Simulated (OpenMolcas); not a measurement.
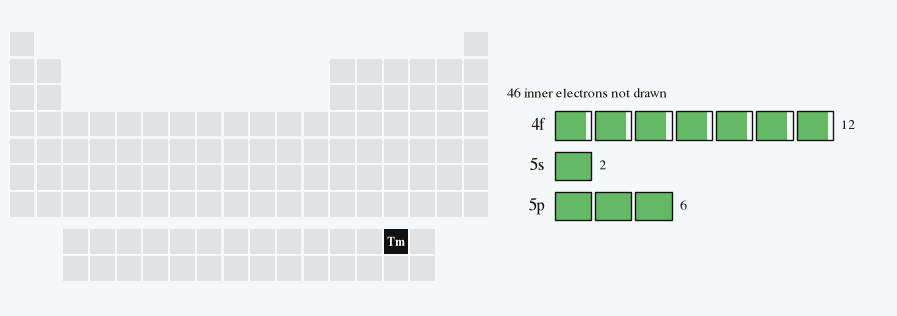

Figure 1. Left, the place of thulium in the periodic table; right, the outer shells of the leading configuration of the lowest level: a box for each of the 2l + 1 orbitals, shaded by the share of the shell that is filled, with the electron count at the right.

Tm³⁺: multiconfigurational calculation (part 1 of 2)

Tm³⁺, among 8 point charges of −0.5 e at 2.41 Å, cube (Oh), whose field is part of the energies. Computed at this level: state-averaged CASSCF, active space 12 electrons in the shell 4f, basis ANO-RCC-VDZP, DKH2 scalar Hamiltonian, spin-orbit coupling by RASSI with atomic mean-field integrals (OpenMolcas).

**The input**
```
&GATEWAY
Coord
1

Tm 0.0 0.0 0.0
Basis=ANO-RCC-VDZP
Group=XYZ
NoMove
AngMom=0.0 0.0 0.0
AMFI
XField
4 Angstrom 0
1.391414 1.391414 1.391414 -0.500000
1.391414 1.391414 -1.391414 -0.500000
1.391414 -1.391414 1.391414 -0.500000
1.391414 -1.391414 -1.391414 -0.500000
&SEWARD
&RASSCF
FileOrb=start.orb
Symmetry=1
Spin=3
nActEl=12 0 0
Inactive=15 12
Ras2=0 7
CIRoot=21 21 1
SDav=21
CIMx=300
Iter=120 100
PrWF=0.3
OrbListing=Nothing
MaxOrb=0
>>> COPY $Project.JobIph JOB001
&RASSCF
FileOrb=start.orb
Symmetry=1
Spin=1
nActEl=12 0 0
Inactive=15 12
Ras2=0 7
CIRoot=28 28 1
SDav=28
CIMx=300
Iter=120 100
PrWF=0.3
OrbListing=Nothing
MaxOrb=0
CIOnly
>>> COPY $Project.JobIph JOB002
&RASSI
NrOfJobIphs=2 21 27
1 2 3 4 5 6 7 8 9 10 11 12 13 14 15 16 17 18 19 20 21
1 2 3 4 5 6 7 8 9 10 11 12 13 14 15 16 17 18 19 20 21 22 23 24 25 26 27
IphNames
JOB001
JOB002
EJob
SpinOrbit
DIPRint=1.0
SOCoupling=1000.0
Subsets=2
Property=9
'ANGMOM' 1 'ANGMOM' 2 'ANGMOM' 3 'MLTPL  1' 1 'MLTPL  1' 2 'MLTPL  1' 3
'AMFI' 1 'AMFI' 2 'AMFI' 3
SOProperty=3
'ANGMOM' 1 'ANGMOM' 2 'ANGMOM' 3
```

The file start.orb holds starting orbitals from an earlier step. A driver script formed the levels outside the program, from RASSI's spin-orbit matrix and the active-space energies, averaged over the components of each term or state.

**Log (extracts)**
```
--- SEWARD ---
Basis set label: TM.ANO-RCC...7S6P4D2F1G.

      Electronic valence basis set:
      ------------------
      Associated Effective Charge  69.000000 au
      Associated Actual Charge     69.000000 au
      Nuclear Model: Point charge

      Shell  nPrim  nBasis  Cartesian Spherical Contaminant
         s      25       7        X
         p      22       6        X
         d      15       4                 X
         f      11       2                 X
         g       4       1                 X
                  Relativistic Douglas-Kroll-Hess integrals:
                    - DKH order of Hamiltonian: 2
                    - DKH order of Properties : 0
                  Atomic mean-field integrals
--- RASSCF ---
Wave function specifications:
      -----------------------------

      Number of closed shell electrons          54
      Number of electrons in active shells      12
      Max number of holes in RAS1 space          0
      Max nr of electrons in RAS3 space          0
      Number of inactive orbitals               27
      Number of active orbitals                  7
      Number of secondary orbitals              34
      Spin quantum number                      1.0
      State symmetry                             1
Orbital specifications:
      -----------------------

      Symmetry species                           1   2
                                                ag  au
      Frozen orbitals                            0   0
      Inactive orbitals                         15  12
      Active orbitals                            0   7
      RAS1 orbitals                              0   0
      RAS2 orbitals                              0   7
      RAS3 orbitals                              0   0
      Secondary orbitals                        21  13
      Deleted orbitals                           0   0
      Number of basis functions                 36  32
      Number of CSFs                            21
      Number of root(s) required                21
      Iter CI   SX   CI       RASSCF       Energy    max ROT     max BLB   max BLB  Level Ln srch  Step   QN
          iter iter root      energy       change     param      element    value   shift minimum  type update
 Nr of preliminary CI iterations:   1
      Total energies have been shifted. Add               -13000.00 au
        1   1    7    0  -555.80512373    0.00E+00  -6.47E-02   14  27 2  4.30E-01*  0.02   0.00    SX    NO
        2   1    8    0  -555.83136022   -2.62E-02*  7.30E-02   16  29 2 -4.37E-01*  0.00   0.00    SX    NO
        3   1    7    0  -555.79703638    3.43E-02*  7.53E-02   14  27 2  5.05E-01*  0.02   0.00    SX    NO
        4   1    8    0  -555.80063631   -3.60E-03*  7.88E-02   16  29 2 -4.76E-01*  0.00   0.00    SX    NO
        5   1    7    0  -555.76683728    3.38E-02*  2.45E-02   16  29 2  5.49E-01*  0.04   0.48    LS   YES
        6   1    7    0  -555.93953636   -1.73E-01*  2.97E-02   16  29 2  2.16E-01*  0.00   1.66    SX   YES
        7   1    8    0  -555.95128583   -1.17E-02*  2.49E-02   16  29 2 -1.68E-01*  0.00   0.55    SX   YES
        8   1    7    0  -555.95513748   -3.85E-03*  2.26E-02   16  29 2  1.55E-01*  0.00   0.53    SX   YES
        9   1    8    0  -555.95813870   -3.00E-03*  2.10E-02   16  29 2 -1.38E-01*  0.00   0.52    SX   YES
       10   1    7    0  -555.95927041   -1.13E-03*  2.00E-02   16  29 2  1.34E-01*  0.00   0.51    SX   YES
       11   1    7    0  -555.96061995   -1.35E-03*  1.93E-02   16  29 2 -1.25E-01*  0.00   0.51    SX   YES
       12   1    7    0  -555.96101608   -3.96E-04*  1.88E-02   16  29 2  1.25E-01*  0.00   0.51    SX   YES
       13   1    7    0  -555.96178864   -7.73E-04*  1.84E-02   16  29 2 -1.18E-01*  0.00   0.51    SX   YES
       14   1    7    0  -555.96189396   -1.05E-04*  1.81E-02   16  29 2  1.19E-01*  0.00   0.50    SX   YES
       15   1    7    0  -555.96240784   -5.14E-04*  1.78E-02   16  29 2 -1.15E-01*  0.00   0.51    SX   YES
       16   1    7    0  -555.96237500    3.28E-05*  1.28E-02   16  29 2  1.16E-01*  0.00   0.50    SX   YES
       17   1    7    0  -555.97010494   -7.73E-03*  3.85E-03   16  29 2 -4.97E-02*  0.00   0.70    QN   YES
       18   1    5    0  -555.97187523   -1.77E-03*  2.97E-05   11  24 2  1.72E-04*  0.00   1.00    QN   YES
       19   1    4    0  -555.97187526   -3.52E-08*  4.28E-06   12  25 2  2.27E-05   0.00   1.15    QN   YES
       20   1    2    0  -555.97187527   -6.37E-10   7.03E-08    9  25 2 -5.37E-07   0.00   1.00    QN   YES
      Convergence after 20 iterations
       21   1    2    0  -555.97187527    3.64E-12   7.03E-08   12  25 2 -7.86E-08   0.00   1.00    QN   YES
      Natural orbitals and occupation numbers for root  1
      sym 2:   1.326737   1.836631   1.326737   1.836631   2.000000   1.836631   1.836631
      Natural orbitals and occupation numbers for root  2
      sym 2:   1.326737   1.326737   2.000000   1.836631   1.836631   1.836631   1.836631
      Natural orbitals and occupation numbers for root  3
      sym 2:   1.326737   2.000000   1.836631   1.326737   1.836631   1.836631   1.836631
::    RASSCF root number  1 Total energy: -13556.00824257
::    RASSCF root number  2 Total energy: -13556.00824257
::    RASSCF root number  3 Total energy: -13556.00824257
::    RASSCF root number  4 Total energy: -13556.00821476
::    RASSCF root number  5 Total energy: -13556.00821476
::    RASSCF root number  6 Total energy: -13556.00821476
::    RASSCF root number  7 Total energy: -13556.00788958
::    RASSCF root number  8 Total energy: -13556.00788958
::    RASSCF root number  9 Total energy: -13556.00787003
::    RASSCF root number 10 Total energy: -13556.00787003
::    RASSCF root number 11 Total energy: -13556.00787003
::    RASSCF root number 12 Total energy: -13555.97191724
::    RASSCF root number 13 Total energy: -13555.97191724
::    RASSCF root number 14 Total energy: -13555.97191724
::    RASSCF root number 15 Total energy: -13555.97187616
::    RASSCF root number 16 Total energy: -13555.97187616
::    RASSCF root number 17 Total energy: -13555.97187616
::    RASSCF root number 18 Total energy: -13555.97173545
::    RASSCF root number 19 Total energy: -13555.83916790
::    RASSCF root number 20 Total energy: -13555.83916790
::    RASSCF root number 21 Total energy: -13555.83916790
--- RASSCF ---
Wave function specifications:
      -----------------------------

      Number of closed shell electrons          54
      Number of electrons in active shells      12
      Max number of holes in RAS1 space          0
      Max nr of electrons in RAS3 space          0
      Number of inactive orbitals               27
      Number of active orbitals                  7
      Number of secondary orbitals              34
      Spin quantum number                      0.0
      State symmetry                             1
Orbital specifications:
      -----------------------

      Symmetry species                           1   2
                                                ag  au
      Frozen orbitals                            0   0
      Inactive orbitals                         15  12
      Active orbitals                            0   7
      RAS1 orbitals                              0   0
      RAS2 orbitals                              0   7
      RAS3 orbitals                              0   0
      Secondary orbitals                        21  13
      Deleted orbitals                           0   0
      Number of basis functions                 36  32
      Number of CSFs                            28
      Number of root(s) required                28
      Iter CI   SX   CI       RASSCF       Energy    max ROT     max BLB   max BLB  Level Ln srch  Step   QN
          iter iter root      energy       change     param      element    value   shift minimum  type update
 Nr of preliminary CI iterations:   1
        1   1    0    0-13555.88687732    0.00E+00   0.00E+00   16  29 2 -7.60E-03*  0.00   0.00    SX    NO
      Natural orbitals and occupation numbers for root  1
      sym 2:   0.900884   1.729342   1.970363   1.729342   1.970363   1.970363   1.729342
      Natural orbitals and occupation numbers for root  2
      sym 2:   1.383447   1.864276   1.864276   2.000000   1.752277   1.383447   1.752277
      Natural orbitals and occupation numbers for root  3
      sym 2:   2.000000   1.221122   1.221122   1.968879   1.968879   1.809998   1.809998
::    RASSCF root number  1 Total energy: -13555.96742589
::    RASSCF root number  2 Total energy: -13555.96712813
::    RASSCF root number  3 Total energy: -13555.96712813
::    RASSCF root number  4 Total energy: -13555.96712813
::    RASSCF root number  5 Total energy: -13555.96691547
::    RASSCF root number  6 Total energy: -13555.96691547
::    RASSCF root number  7 Total energy: -13555.96665929
::    RASSCF root number  8 Total energy: -13555.96665929
::    RASSCF root number  9 Total energy: -13555.96665929
::    RASSCF root number 10 Total energy: -13555.88069317
::    RASSCF root number 11 Total energy: -13555.88069317
::    RASSCF root number 12 Total energy: -13555.88069317
::    RASSCF root number 13 Total energy: -13555.88034222
::    RASSCF root number 14 Total energy: -13555.88034222
::    RASSCF root number 15 Total energy: -13555.85373622
::    RASSCF root number 16 Total energy: -13555.85367775
::    RASSCF root number 17 Total energy: -13555.85367775
::    RASSCF root number 18 Total energy: -13555.85367775
::    RASSCF root number 19 Total energy: -13555.85361557
::    RASSCF root number 20 Total energy: -13555.85361557
::    RASSCF root number 21 Total energy: -13555.85361557
::    RASSCF root number 22 Total energy: -13555.85332665
::    RASSCF root number 23 Total energy: -13555.85327836
::    RASSCF root number 24 Total energy: -13555.85327836
::    RASSCF root number 25 Total energy: -13555.85327836
::    RASSCF root number 26 Total energy: -13555.85326049
::    RASSCF root number 27 Total energy: -13555.85326049
::    RASSCF root number 28 Total energy: -13555.63188306
```

(Continued in part 2.) Outcome of the run: converged.

Run time: the OpenMolcas run behind this needed 7.4 s on one thread (processor not recorded).
